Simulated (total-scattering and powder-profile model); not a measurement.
# Sr₂CrN₃: the same powder, randomly packed and textured

Sr₂CrN₃ in the triclinic space group P1̄, a = 5.718 Å, b = 5.954 Å, c = 6.659 Å, α = 72.7°, β = 68.0° and γ = 64.4°. The lines were simulated for Mo Kα₁ and Kα₂ radiation, once for crystallites that point in all directions alike and once for a sample with a preferred orientation. Lines that stand closer than their width are drawn as one, and each pattern is scaled to its own strongest.

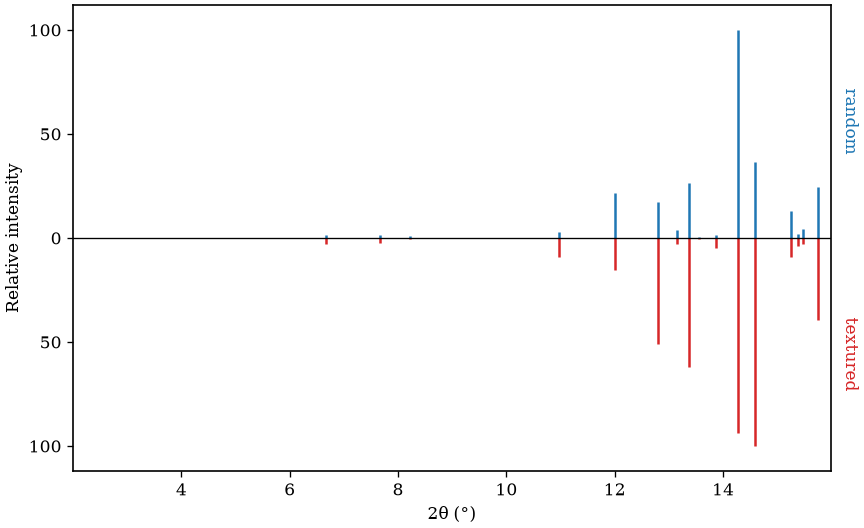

The clearest sign is the peak at 14.6°, (120): 36 % of the strongest in the random powder, 100 % in the textured one. The texture follows the March–Dollase function with parameter 1.5, over 1: crystallites lie mostly with (100) planes standing on the sample's surface, as needles do, and reflections of planes near to (100) lose.
